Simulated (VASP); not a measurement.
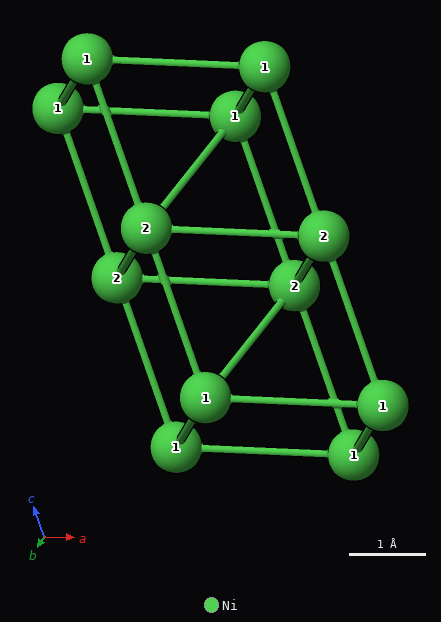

Fig. 1: The input geometry (ball-and-stick view of the cell of the calculation, seen at an oblique angle; atoms are numbered from 1 in the order of the input). Near neighbours in the crystal (not all of them lie inside the picture): Ni has 8 Ni at 2.40 Å.

## Ni: hyperfine calculation (part 1 of 2)

Ni (2 atoms in the cell), computed with Kohn-Sham DFT of a periodic cell, vdW-DF-cx, VASP PAW PBE potentials, recommended, spin-polarised (VASP 6.6.1).

The structure derives from a Materials Project entry.

### OSZICAR
```
N       E                     dE             d eps       ncg     rms          rms(c)
DAV:   1     0.982996261280E+02    0.98300E+02   -0.95784E+03 19856   0.204E+03
DAV:   2    -0.527792489738E+01   -0.10358E+03   -0.99368E+02 19262   0.298E+02
DAV:   3    -0.778768342166E+01   -0.25098E+01   -0.24373E+01 21530   0.672E+01
DAV:   4    -0.781738309849E+01   -0.29700E-01   -0.29691E-01 26482   0.593E+00
DAV:   5    -0.781783529388E+01   -0.45220E-03   -0.45219E-03 22198   0.617E-01    0.146E+01
DAV:   6    -0.642066320851E+01    0.13972E+01   -0.15433E+01 19676   0.834E+01    0.769E+00
DAV:   7    -0.588704164039E+01    0.53362E+00   -0.26841E+00 20300   0.335E+01    0.281E+00
DAV:   8    -0.586106746917E+01    0.25974E-01   -0.75087E-02 29874   0.578E+00    0.937E-01
DAV:   9    -0.585961242169E+01    0.14550E-02   -0.91888E-03 28150   0.158E+00    0.374E-01
DAV:  10    -0.585953863280E+01    0.73789E-04   -0.57937E-03 32542   0.149E+00    0.117E-01
DAV:  11    -0.585963047746E+01   -0.91845E-04   -0.30465E-04 28154   0.250E-01    0.911E-02
DAV:  12    -0.585970967250E+01   -0.79195E-04   -0.80279E-04 29250   0.577E-01    0.348E-02
DAV:  13    -0.585973041600E+01   -0.20743E-04   -0.14857E-04 30662   0.220E-01    0.101E-02
DAV:  14    -0.585973211176E+01   -0.16958E-05   -0.77866E-06 18226   0.406E-02    0.617E-03
DAV:  15    -0.585973257642E+01   -0.46465E-06   -0.56187E-06 10528   0.408E-02
   1 F= -.58597326E+01 E0= -.58596587E+01  d E =-.221511E-03  mag=     0.0000
```

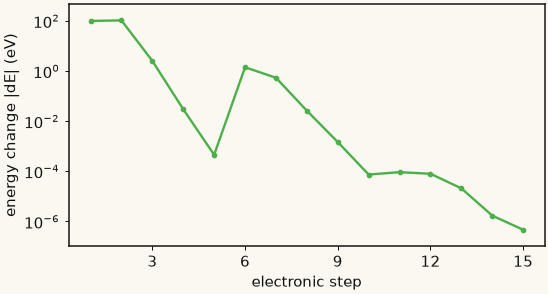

Fig. 2: Convergence of the self-consistent field: energy change |dE| against the electronic step. It takes 15 electronic steps. The density is held fixed in the first few steps, and dE rises again when its update begins.

### Parts of OUTCAR
```
SYSTEM = Ni
   PREC = Accurate
   ENCUT = 520
   EDIFF = 1E-6
   ISMEAR = 1
   LREAL = .False.
   LASPH = .True.
   NELM = 100
   ISIF = 2
   ISPIN = 2
   LORBIT = 11
   GGA = CX

 ion  position               nearest neighbor table
   1  0.000  0.000  0.000-   2 2.40   2 2.40   2 2.40   2 2.40   2 2.77   2 2.77   2 2.77   2 2.77

   2  0.000  0.000  0.500-   1 2.40   1 2.40   1 2.40   1 2.40   1 2.77   1 2.77   1 2.77   1 2.77

  LATTYP: Found a base centered orthorhombic cell.
 ALAT       =     2.7674309400
 B/A-ratio  =     1.4142135624
 C/A-ratio  =     1.4142135624

  Lattice vectors:

 A1 = (  -1.3837154700,   1.3837154700,   1.3837154700)
 A2 = (   1.3837154700,  -1.3837154700,   1.3837154700)
 A3 = (   2.7674309400,   2.7674309400,   0.0000000000)

Analysis of symmetry for initial positions (statically):
=====================================================================
 Subroutine PRICEL returns following result:

  LATTYP: Found a body centered cubic cell.
 ALAT       =     2.7674309400

  Lattice vectors:

 A1 = (  -1.3837154700,   1.3837154700,   1.3837154700)
 A2 = (   1.3837154700,  -1.3837154700,   1.3837154700)
 A3 = (   1.3837154700,   1.3837154700,  -1.3837154700)

   2 primitive cells build up your supercell.

 Routine SETGRP: Setting up the symmetry group for a
 base centered orthorhombic supercell.

 Subroutine GETGRP returns: Found  8 space group operations
 (whereof  8 operations were pure point group operations)
 out of a pool of  8 trial point group operations.

The static configuration has the point symmetry D_2h.

Analysis of symmetry for dynamics (positions and initial velocities):
=====================================================================
 Subroutine PRICEL returns following result:

  LATTYP: Found a body centered cubic cell.
 ALAT       =     2.7674309400

  Lattice vectors:

 A1 = (  -1.3837154700,   1.3837154700,   1.3837154700)
 A2 = (   1.3837154700,  -1.3837154700,   1.3837154700)
 A3 = (   1.3837154700,   1.3837154700,  -1.3837154700)

   2 primitive cells build up your supercell.

 Routine SETGRP: Setting up the symmetry group for a
 base centered orthorhombic supercell.

 Subroutine GETGRP returns: Found  8 space group operations
 (whereof  8 operations were pure point group operations)
 out of a pool of  8 trial point group operations.

The dynamic configuration has the point symmetry D_2h.

Analysis of structural, dynamic, and magnetic symmetry:
=====================================================================
 Subroutine PRICEL returns following result:

  LATTYP: Found a body centered cubic cell.
 ALAT       =     2.7674309400

  Lattice vectors:

 A1 = (  -1.3837154700,   1.3837154700,   1.3837154700)
 A2 = (   1.3837154700,  -1.3837154700,   1.3837154700)
 A3 = (   1.3837154700,   1.3837154700,  -1.3837154700)

   2 primitive cells build up your supercell.

 Routine SETGRP: Setting up the symmetry group for a
 base centered orthorhombic supercell.

 Subroutine GETGRP returns: Found  8 space group operations
 (whereof  8 operations were pure point group operations)
 out of a pool of  8 trial point group operations.

The overall configuration has the point symmetry D_2h.

 Subroutine INISYM returns: Found  8 space group operations
 (whereof  8 operations are pure point group operations),
 and found     2 'primitive' translations

----------------------------------------------------------------------------------------

                                     Primitive cell

  volume of cell :      10.5974

  direct lattice vectors                    reciprocal lattice vectors
    -1.383715470  1.383715470  1.383715470     0.000000000  0.361345964  0.361345964
     1.383715470 -1.383715470  1.383715470     0.361345964  0.000000000  0.361345964
     1.383715470  1.383715470 -1.383715470     0.361345964  0.361345964  0.000000000

  length of vectors
     2.396665497  2.396665497  2.396665497     0.511020363  0.511020363  0.511020363

  position of ions in fractional coordinates (direct lattice)
     0.000000000  0.000000000  0.000000000

  ion indices of the primitive-cell ions
   primitive index   ion index
                 1           1

----------------------------------------------------------------------------------------

 KPOINTS: Automatic mesh

Automatic generation of k-mesh.
 Grid dimensions read from file:
 generate k-points for:   13   13   13

 Generating k-lattice:

  Cartesian coordinates                     Fractional coordinates (reciprocal lattice)
     0.000000000  0.027795843  0.027795843     0.076923077  0.000000000  0.000000000
     0.027795843  0.000000000  0.027795843     0.000000000  0.076923077  0.000000000
     0.013897922  0.013897922  0.000000000     0.000000000  0.000000000  0.076923077

  Length of vectors
     0.039309259  0.039309259  0.019654629

  Shift w.r.t. Gamma in fractional coordinates (k-lattice)
     0.000000000  0.000000000  0.000000000

 Subroutine IBZKPT returns following result:
 ===========================================

 Found    343 irreducible k-points:

 Following reciprocal coordinates:
            Coordinates               Weight
  0.000000  0.000000  0.000000      1.000000
  0.076923  0.000000  0.000000      8.000000
  0.153846  0.000000  0.000000      8.000000
  0.230769  0.000000  0.000000      8.000000
  0.307692  0.000000  0.000000      8.000000
  0.384615  0.000000  0.000000      8.000000
  0.461538  0.000000  0.000000      8.000000
  0.076923  0.076923  0.000000      4.000000
  0.153846  0.076923  0.000000      8.000000
  0.230769  0.076923  0.000000      8.000000
  0.307692  0.076923  0.000000      8.000000
  0.384615  0.076923  0.000000      8.000000
  0.461538  0.076923  0.000000      8.000000
 -0.461538  0.076923  0.000000      8.000000
 -0.384615  0.076923  0.000000      8.000000
 -0.307692  0.076923  0.000000      8.000000
 -0.230769  0.076923  0.000000      8.000000
 -0.153846  0.076923  0.000000      8.000000
 -0.076923  0.076923  0.000000      2.000000
  0.153846  0.153846  0.000000      4.000000
  0.230769  0.153846 -0.000000      8.000000
  0.307692  0.153846  0.000000      8.000000
  0.384615  0.153846  0.000000      8.000000
  0.461538  0.153846  0.000000      8.000000
 [... further k-points ...]
   k-points           NKPTS =    343   k-points in BZ     NKDIM =    343   number of bands    NBANDS=     14
   number of dos      NEDOS =    301   number of ions     NIONS =      2
   total plane-waves  NPLWV =  11664
   dimension x,y,z NGX =    18 NGY =   18 NGZ =   36
   dimension x,y,z NGXF=    36 NGYF=   36 NGZF=   72
   ions per type =               2
   NGX,Y,Z   is equivalent  to a cutoff of  12.49, 12.49, 12.49 a.u.
   NGXF,Y,Z  is equivalent  to a cutoff of  24.97, 24.97, 24.97 a.u.
 SYSTEM =  Ni
   PREC   = accura    normal or accurate (medium, high low for compatibility)
   ISTART =      0    job   : 0-new  1-cont  2-samecut
   ICHARG =      2    charge: 1-file 2-atom 10-const
   ISPIN  =      2    spin polarized calculation?
   LNONCOLLINEAR =      F non collinear calculations
   LSORBIT =      F    spin-orbit coupling
   LASPH  =      T    aspherical Exc in radial PAW
   ENCUT  =  520.0 eV  38.22 Ry    6.18 a.u.   4.46  4.46  8.91*2*pi/ulx,y,z
   NELM   =    100;   NELMIN=  2; NELMDL= -5     # of ELM steps
   EDIFF  = 0.1E-05   stopping-criterion for ELM
   LREAL  =      F    real-space projection
   EDIFFG = 0.1E-04   stopping-criterion for IOM
   NSW    =      0    number of steps for IOM
   IBRION =     -1    ionic relax: 0-MD 1-quasi-New 2-CG
   NFREE  =      0    steps in history (QN), initial steepest desc. (CG)
   ISIF   =      2    stress and relaxation
   ISYM   =      2    0-nonsym 1-usesym 2-fastsym
   POTIM  = 0.5000    time-step for ionic-motion
   TEBEG  =    0.0;   TEEND  =   0.0 temperature during run
   PSTRESS=    0.0 pullay stress
   NELECT =      20.0000    total number of electrons
   NUPDOWN=      -1.0000    fix difference up-down
   EMIN   =  10.00;   EMAX   =-10.00  energy-range for DOS
   EFERMI =   0.00;   METHOD = LEGACY
   ISMEAR =     1;   SIGMA  =   0.10  broadening in eV -4-tet -1-fermi 0-gaus
   EFERMI_NEDOS =   21; number of points for ismear=-14 and -15
   IALGO  =     38    algorithm
   IMIX   =      4    mixing-type and parameters
     AMIX     =   0.40;   BMIX     =  1.00
     AMIX_MAG =   1.60;   BMIX_MAG =  1.00
  volume/ion in A,a.u.               =      10.60        71.51
  Fermi-wavevector in a.u.,A,eV,Ry     =   1.605738  3.034405 35.081190  2.578395
  Thomas-Fermi vector in A             =   2.702037
   LORBIT       =     11    0 simple, 1 ext, 2 COOP (PROOUT), +10 PAW based schemes
   GGA     = CX    functional components
   LHFCALC =     F    Hartree Fock is set to
   AEXX    =    0.0000 exact exchange contribution
   IVDW_NL    =     1    kernel type
   BPARAM     = 6.3000
   IVDW    =     0    specifies the selected vdW correction
   LEPSILON=     F    determine dielectric tensor
   LRPA    =     F    only Hartree local field effects (RPA)
 spin polarized calculation
 Methfessel and Paxton  Order N= 1 SIGMA  =   0.10
  energy-cutoff  :      520.00
  volume of cell :       21.19
 maximum number of plane-waves:       599
 NGX is ok and might be reduce to    18
   NGX =  9   NGY =  9   NGZ = 17

 number of electron      20.0000008 magnetization      -0.0000000

 number of electron      20.0000008 magnetization       0.0000000

 Free energy of the ion-electron system (eV)
  ---------------------------------------------------
  ext. energy  EPLUGINS =         0.00000000
  ---------------------------------------------------
  free energy    TOTEN  =        -5.85973258 eV

  energy without entropy =       -5.85951107  energy(sigma->0) =       -5.85965874

 E-fermi :   9.3949     XC(G=0): -13.5327     alpha+bet :-16.9016

 val. band max:        9.3922549176   @ k =  -0.2308   0.3846   0.1538
 cond. band min:       9.4047118557   @ k =  -0.3846   0.3846   0.2308
 fundamental gap:      0.0124569381
 Fermi energy:         9.3948801452

 spin component 1
```

The command was `mpirun -np 1 vasp_std > vasp.out`.
